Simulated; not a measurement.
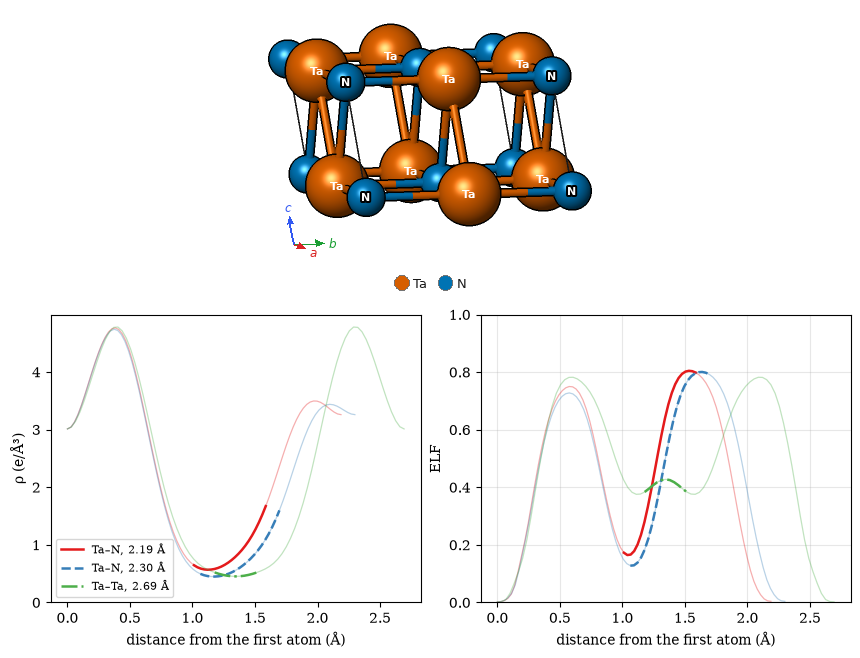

Figure. TaN. Valence charge density (pseudo) and electron localisation function along straight lines between neighbouring atoms. Thin, pale parts lie inside the atomic spheres. The structure is drawn too.

Space group C2/m; changed on purpose from its base cell (engineering shear strain xz -0.3000, normal strain along z +0.0400); computed pressure about −4 GPa in this cell; PAW files of the earlier set (soft_1).

Computed with DFT PBEsol, scalar-relativistic, plane waves, PAW.

Core electrons are frozen (PAW), and the valence fields are smoothed inside the atomic spheres.

The calculation's input:

```
crystal:
  lattice:
    - [-0.328116546, 2.18744364, 2.2749413856]
    - [1.859327094, 0.0, 1.9468248396]
    - [2.18744364, 2.18744364, -0.328116546]
  atoms:
    - { symbol: Ta, position: [0.5, 0.5, 0.5] }
    - { symbol: "N", position: [0.0, 0.0, 0.0] }
basis:
  ecutwfc: 520.0
kpoints:
  mp_grid: { grid: [18, 18, 18] }
hamiltonian:
  xc: pbesol
  pseudopotentials: { kind: paw, paw: { folder: soft_1 } }
scf:
  occupations: { method: gaussian, width: 0.15 }
output:
  forces: true
  stress: true
  eigenvalues: true
  write_density: true
  write_potential: true
  elf: true
  volumetric_format: npy
```

Launched as:

```sh
dft run input.yaml --threads 1 --pin off --max-ram 2048MiB --backend cpu --events-out ev --progress --plain --runs-dir out
```

Below, planes, directions and counts refer to the conventional cell (a = 4.42 Å, b = 4.37 Å, c = 2.69 Å, α = 90.00°, β = 125.15°, γ = 90.00°).

Q: Compare the contacts.

A: Ta–N (2.19 Å): ρ at the midpoint is about 0.57 e/Å³; the ELF peaks at about 0.80 in the valence shell of N, 0.7 Å from its nucleus, and is about 0.20 at the midpoint: no localised pair shows between them.
Ta–N (2.30 Å): ρ is about 0.45 e/Å³ halfway; the ELF peaks at about 0.80 in the valence shell of N, 0.7 Å from its nucleus, and is about 0.15 at the midpoint (no localised pair shows between them).
Ta–Ta (2.69 Å): ρ is about 0.45 e/Å³ halfway; the ELF is about 0.45 at the midpoint.

Cost: the PBEsol single point behind this (2 atoms in its input) took 15 s of wall time on one thread of AMD EPYC 9R45 (Zen 5), with a peak memory of 0.82 GiB. The host was shared with other jobs. The program was a development build.
